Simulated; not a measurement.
## Geometry relaxation of LaY4F (part 1 of 2)

LaY4F (F-43m, 6 atoms in the cell), computed with DFT PBE, scalar-relativistic, plane waves, PAW, no spin polarisation.

The structure was made by a generator, so it may or may not be a known phase. Figures and captions count atoms from 1; the log counts them from 0 in places.

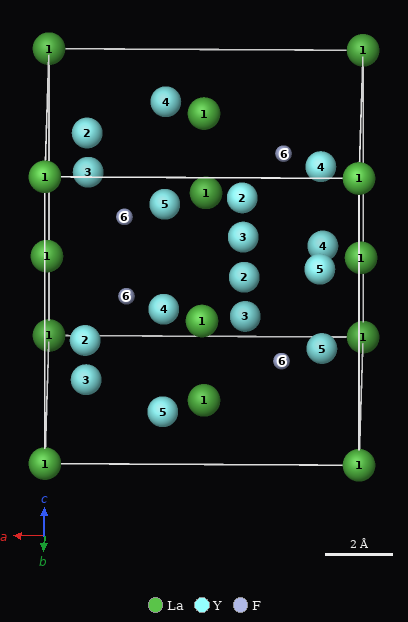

**Figure 1.** The starting structure (ball-and-stick view of the cell 4 times as large as that of the calculation, set on its symmetry axes, seen at an oblique angle; atoms are numbered from 1 in the order of the input). An atom can appear more than once, as a periodic image.

Results in brief

| quantity | value |
| --- | --- |
| outcome | converged |
| space group (tolerance 0.01 Å) | F-43m (216) |
| electrons treated | 62 |
| free energy | −22449.1034 eV |
| Fermi energy | 7.498 eV |
| gap on the k-point mesh | none (metallic) |
| pressure | −0.01 GPa |
| final volume | 209.43 Å³ |
| largest force (length of the vector) at the end | 0.011 eV/Å |
| final cell | a = 6.666 Å, b = 6.666 Å, c = 6.666 Å, α = 60.00°, β = 60.00°, γ = 60.00° |
| hardware | 1 thread of Arm Neoverse V2, 64 GiB of memory available, shared host |
| wall time | 69 s |
| peak memory | 0.52 GiB |

The input
```yaml
crystal:
  lattice:
    - [0.0, 4.7176184705, 4.7176184705]
    - [4.7176184705, 0.0, 4.7176184705]
    - [4.7176184705, 4.7176184705, 0.0]
  atoms:
    - { symbol: La, position: [0.0, 0.0, 0.0] }
    - { symbol: "Y", position: [0.626439705, 0.626439705, 0.120680885] }
    - { symbol: "Y", position: [0.626439705, 0.120680885, 0.626439705] }
    - { symbol: "Y", position: [0.120680885, 0.626439705, 0.626439705] }
    - { symbol: "Y", position: [0.626439705, 0.626439705, 0.626439705] }
    - { symbol: F, position: [0.25, 0.25, 0.25] }
basis:
  ecutwfc: 420
kpoints:
  mp_grid: { grid: [8, 8, 8] }
hamiltonian:
  xc: pbe
scf:
  occupations: { method: gaussian, width: 0.1 }
output:
  forces: true
  stress: true
  eigenvalues: true
  write_density: true
  write_potential: true
  elf: true
  volumetric_format: npy
relax:
  adjacent_minimum: "off"
  f_tol: 0.01
  max_steps: 80
  cell: { stress_tol: 0.05 }
```

Launched with:
```bash
dft run input.yaml --threads 1 --pin off --max-ram 2560MiB --backend cpu --events-out ev --progress --plain --runs-dir out
```

What the program printed
```
Engine: dft, aarch64-unknown-linux-gnu
Pseudopotentials: kind: paw
Pseudopotential: La, paw, valence charge 11, recommended cutoff 420 eV (normal), La.paw
Pseudopotential: Y, paw, valence charge 11, recommended cutoff 420 eV (normal), Y.paw
Pseudopotential: F, paw, valence charge 7, recommended cutoff 420 eV (normal), F.paw
Functional definition: PBE
  parameter kappa = 0.804
  parameter beta = 0.06672455060314922
  exchange = pbe_x(kappa = kappa, mu = beta*pi^2/3)
  correlation = pbe_c(beta = beta)
Crystal: 6 atoms, lattice volume = 209.990 Å³
Basis set: ecut = 420 eV, 4111 PW (Γ), exchange–correlation on 90×90×90 points (8 copies of the dense FFT grid, shifted against one another)
Bands: 38, of which v1, the nominal top of the filled ones, is band 31 counted from 1 (30 counted from 0)
Symmetry: 24 space group operations
Space group: F-43m (ITA 216), of the structure as read, at distance tolerance 5.9e-5 Å
k-points: 29 of 512 (time reversal used)
Non-local potential: La, projectors of the file, l = 0: 3, l = 1: 2, l = 2: 2, l = 3: 3
Non-local potential: Y, projectors of the file, l = 0: 3, l = 1: 2, l = 2: 2, l = 3: 1
Non-local potential: F, projectors of the file, l = 0: 2, l = 1: 2, l = 2: 1
PAW form: soft (Blöchl's): semilocal exchange-correlation on the pseudo side does not see the compensation charge
PAW one-centre angular grid: La, 590 points (default); XC on 64 Gauss nodes
PAW one-centre angular grid: Y, 590 points (default); XC on 64 Gauss nodes
PAW one-centre angular grid: F, 110 points (default); XC on 64 Gauss nodes
Initial density: superposition of atomic densities (neutral atoms: chi_scale 0, normalization atom), corrected by the library's trained network
Initial wavefunctions: pseudopotential atomic-orbital guess
Functional: x = pbe(κ = 0.804, μ = 0.2195149727645171), c = pbe(β = 0.06672455060314922)
SCF iter   1: F=—  HF=-22449.099014 eV  |F-HF|=—  |Δ(HF+E_count)|=         —  Δρ=5.25e-3  dr2=6.46e-2  ethr=1.77e-3  ⟨swp⟩=8.5  Hψ=4787  notcnv=0
preconditioner: auto → Kerker (q_TF=auto, 2.226 Å⁻¹)  [metal: Δε(μ)=0.003 eV  Ē_g=2.122 eV  σ=0.100 eV  W_gap=0.02  n_scr=50 (ndim 8)  ℏωp=11.5 eV  f_vac=0.000  D(μ)=16.63/eV (n_scr^D=180)]
SCF iter   2: F=—  HF=-22449.102639 eV  |F-HF|=—  |Δ(HF+E_count)|=   3.62e-3  Δρ=2.35e-3  dr2=1.71e-2  ethr=1.04e-4  ⟨swp⟩=2.6  Hψ=1781  notcnv=0  defer=6
SCF iter   3: F=—  HF=-22449.103519 eV  |F-HF|=—  |Δ(HF+E_count)|=   8.80e-4  Δρ=5.57e-4  dr2=1.85e-3  ethr=2.75e-5  ⟨swp⟩=2.0  Hψ=1787  notcnv=0  defer=6
SCF iter   4: F=—  HF=-22449.103340 eV  |F-HF|=—  |Δ(HF+E_count)|=   1.78e-4  Δρ=1.88e-4  dr2=2.98e-4  ethr=2.98e-6  ⟨swp⟩=2.0  Hψ=1750  notcnv=0  defer=6
SCF iter   5: F=—  HF=-22449.103279 eV  |F-HF|=—  |Δ(HF+E_count)|=   6.13e-5  Δρ=8.45e-5  dr2=4.46e-5  ethr=4.81e-7  ⟨swp⟩=2.0  Hψ=1303  notcnv=0  defer=6
SCF iter   6: F=—  HF=-22449.103133 eV  |F-HF|=—  |Δ(HF+E_count)|=   1.46e-4  Δρ=3.24e-5  dr2=3.14e-6  ethr=7.19e-8  ⟨swp⟩=2.0  Hψ=1405  notcnv=0  defer=7
SCF iter   7: F=—  HF=-22449.103135 eV  |F-HF|=—  |Δ(HF+E_count)|=   1.94e-6  Δρ=7.95e-6  dr2=1.72e-7  ethr=5.06e-9  ⟨swp⟩=2.1  Hψ=1646  notcnv=0  defer=7
SCF iter   8: F=-22449.103135 eV  HF=-22449.103135 eV  |F-HF|=1.53e-10  |Δ(HF+E_count)|=   3.13e-8  Δρ=2.34e-6  dr2=1.33e-8  ethr=1.61e-10  ⟨swp⟩=15.1  Hψ=8547  notcnv=0
SCF 1 converged in 8 iterations: F = -22449.103135 eV  dr2 = 1.33e-8
  greatest PAW one-centre occupation: 0.994 electrons in one spin orbital (limit 2), on the Y atom at site 4 (counted from 0), in its partial waves of l = 0
relax step   1: F+E_penalty+E_count = -22449.10313462 eV  Δ(F+E_penalty+E_count) = +0.000e0 eV  max|allowed force component| = 1.355e-2 eV/Å  Δτ_max = 0.0000 Å  P = -0.083 GPa  Ω = 209.990 Å³  (8 SCF iters, dr2 threshold 1.00e-7 eV, accepted)
Crystal: 6 atoms, lattice volume = 209.431 Å³
Initial density: handed on by an earlier stage of this run
Initial wavefunctions: those handed on with the density
iter 1 solved again at ethr=6.97e-6 eV; its pass at ethr=3.10e-3 eV (dr2=4.32e-3 eV) is discarded
SCF iter   1: F=—  HF=-22449.104495 eV  |F-HF|=—  |Δ(HF+E_count)|=         —  Δρ=8.97e-4  dr2=4.51e-3  ethr=6.97e-6  ⟨swp⟩=1.1  Hψ=4629  notcnv=0
preconditioner: auto → Kerker (q_TF=auto, 2.227 Å⁻¹)  [metal: Δε(μ)=0.003 eV  Ē_g=2.170 eV  σ=0.100 eV  W_gap=0.02  n_scr=50 (ndim 8)  ℏωp=11.5 eV  f_vac=0.000  D(μ)=16.74/eV (n_scr^D=180)]
SCF iter   2: F=—  HF=-22449.103914 eV  |F-HF|=—  |Δ(HF+E_count)|=   5.81e-4  Δρ=3.22e-4  dr2=1.05e-3  ethr=6.97e-6  ⟨swp⟩=1.7  Hψ=1142  notcnv=0
SCF iter   3: F=—  HF=-22449.103745 eV  |F-HF|=—  |Δ(HF+E_count)|=   1.69e-4  Δρ=9.28e-5  dr2=7.97e-5  ethr=1.69e-6  ⟨swp⟩=2.0  Hψ=1301  notcnv=0
SCF iter   4: F=—  HF=-22449.103739 eV  |F-HF|=—  |Δ(HF+E_count)|=   5.59e-6  Δρ=4.90e-5  dr2=2.52e-5  ethr=1.29e-7  ⟨swp⟩=1.8  Hψ=1165  notcnv=0
SCF iter   5: F=—  HF=-22449.103730 eV  |F-HF|=—  |Δ(HF+E_count)|=   9.66e-6  Δρ=1.48e-5  dr2=8.40e-7  ethr=4.06e-8  ⟨swp⟩=2.0  Hψ=1671  notcnv=0
SCF iter   6: F=—  HF=-22449.103573 eV  |F-HF|=—  |Δ(HF+E_count)|=   1.57e-4  Δρ=5.76e-6  dr2=1.23e-7  ethr=1.35e-9  ⟨swp⟩=2.0  Hψ=1865  notcnv=0
SCF iter   7: F=-22449.103573 eV  HF=-22449.103573 eV  |F-HF|=2.22e-9  |Δ(HF+E_count)|=   1.14e-8  Δρ=1.20e-6  dr2=6.95e-9  ethr=2.80e-11  ⟨swp⟩=8.3  Hψ=7894  notcnv=0
SCF 2 converged in 7 iterations: F = -22449.103573 eV  dr2 = 6.95e-9
  greatest PAW one-centre occupation: 0.994 electrons in one spin orbital (limit 2), on the Y atom at site 2 (counted from 0), in its partial waves of l = 0
relax step   2: F+E_penalty+E_count = -22449.10357296 eV  Δ(F+E_penalty+E_count) = -4.383e-4 eV  max|allowed force component| = 6.281e-3 eV/Å  Δτ_max = 0.0030 Å  P = -0.007 GPa  Ω = 209.431 Å³  energy of the carried Pulay correction = +2.040e-4 eV  (7 SCF iters, dr2 threshold 1.74e-8 eV, accepted)
Initial wavefunctions: pseudopotential atomic-orbital guess (no wavefunctions were taken with the density)
iter 1 solved again at ethr=1.03e-6 eV; its pass at ethr=3.10e-3 eV (dr2=6.40e-4 eV) is discarded
SCF iter   1: F=—  HF=-22449.103510 eV  |F-HF|=—  |Δ(HF+E_count)|=         —  Δρ=8.75e-6  dr2=3.60e-8  ethr=1.03e-6  ⟨swp⟩=5.0  Hψ=8336  notcnv=0
eigensolver tolerance schedule: the retry pair's looser diagonalisation over-reported the residual by 17783.52 of it (diagonalisation noise at an unbounded share of the residual, at the tolerance the schedule requests for it); recorded, not acted on — ethr = c·dr2/N_el stays at c = 1.0e-1
preconditioner: auto → Kerker (q_TF=auto, 2.227 Å⁻¹)  [metal: Δε(μ)=0.005 eV  Ē_g=2.181 eV  σ=0.100 eV  W_gap=0.03  n_scr=50 (ndim 8)  ℏωp=11.5 eV  f_vac=0.000  D(μ)=16.73/eV (n_scr^D=180)]
SCF iter   2: F=—  HF=-22449.103367 eV  |F-HF|=—  |Δ(HF+E_count)|=   1.43e-4  Δρ=4.00e-6  dr2=9.72e-9  ethr=5.80e-11  ⟨swp⟩=4.0  Hψ=3119  notcnv=0
SCF iter   3: F=—  HF=-22449.103367 eV  |F-HF|=—  |Δ(HF+E_count)|=   6.25e-9  Δρ=1.59e-6  dr2=2.15e-9  ethr=1.57e-11  ⟨swp⟩=2.0  Hψ=1358  notcnv=0
SCF iter   4: F=—  HF=-22449.103367 eV  |F-HF|=—  |Δ(HF+E_count)|=   1.61e-9  Δρ=3.35e-7  dr2=1.74e-10  ethr=3.47e-12  ⟨swp⟩=2.0  Hψ=1511  notcnv=0
iter 5 did not close the SCF: its close was put off for the readings that it lacked (scf_convergence_deferred on its scf_iter line)
SCF iter   5: F=-22449.103367 eV  HF=-22449.103367 eV  |F-HF|=1.82e-11  |Δ(HF+E_count)|=  3.64e-11  Δρ=9.07e-8  dr2=4.10e-11  ethr=1.00e-12  ⟨swp⟩=2.0  Hψ=1154  notcnv=0
SCF iter   6: F=-22449.103367 eV  HF=-22449.103367 eV  |F-HF|=0.00e0  |Δ(HF+E_count)|=  2.18e-11  Δρ=3.44e-8  dr2=4.93e-12  ethr=1.00e-12  ⟨swp⟩=5.8  Hψ=5396  notcnv=0
SCF 3 converged in 6 iterations: F = -22449.103367 eV  dr2 = 4.93e-12
relax step   3: F+E_penalty+E_count = -22449.10336698 eV  Δ(F+E_penalty+E_count) = +2.060e-4 eV  max|allowed force component| = 6.234e-3 eV/Å  Δτ_max = 0.0000 Å  P = -0.009 GPa  Ω = 209.431 Å³  stress off target by 9.32e-3 GPa  SCF on the basis re-selected at this cell (its energy is not comparable with the rows above)  (6 SCF iters)
```

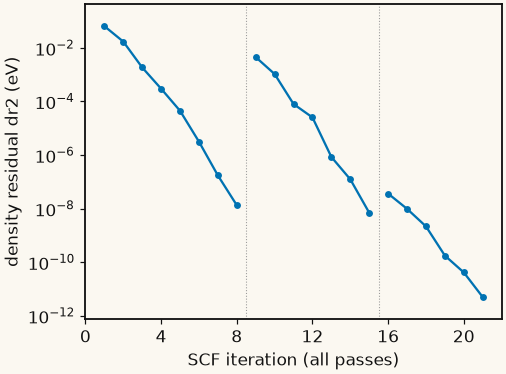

**Figure 2.** Convergence of the self-consistent field: density residual dr2 against the SCF iteration. The dotted lines part the SCF passes of the relaxation: geometry steps, rejected trials and re-solves on a re-selected basis. The passes take 8, 7 and 6 iterations.

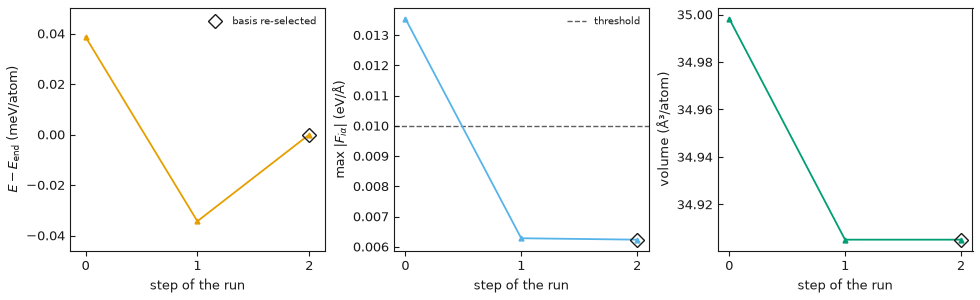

**Figure 3.** Progress of the relaxation, step by step (the first geometry is step 0 here and step 1 in the log). The atoms keep their places relative to the cell (all moves are under 0.005 Å). Cell: a = b = c 9.435 → 9.427 Å (−0.1 %). Volume −0.3 %. The space group stays F-43m (No. 216). The energy falls by 0.1 meV per atom in 1 geometry step. The largest force component goes from 0.014 to 0.0062 eV/Å. The pressure goes from −0.08 to −0.01 GPa. A last SCF at the same geometry on a re-selected plane-wave basis shifts the energy by +0.0 meV per atom.

```
basis re-selected at this cell: Δ(F+E_penalty+E_count) = +2.060e-4 eV, ΔP = -0.002 GPa vs the last step (what re-selecting the basis moved, of the pressure what is left beyond the Pulay correction that the steps carried, after the strain that the cell walked since its last selection, with what the two solves' SCF thresholds leave and, on support functions, any second-order correction that the steps lacked; it is no measure of the basis error at this ecutwfc). This SCF's stress stands 9.32e-3 GPa from its target on what of the cell is left free (relax.cell.stress_tol is 5.00e-2 GPa) and its largest allowed force component is 6.23e-3 eV/Å (relax.f_tol is 1.00e-2 eV/Å): within both
SCF converged after 6 iterations
Free energy (F): -22449.103367 eV
Harris-Foulkes:  -22449.103367 eV  (|F-HF|=0.00e0)
Internal energy: -22449.019702 eV  (E = F + TS)
E sigma→0 (E₀):  -22449.061535 eV
Entropy (-TS):   -0.083665 eV (-13.944 meV/atom)
Fermi energy:    7.498010 eV
```
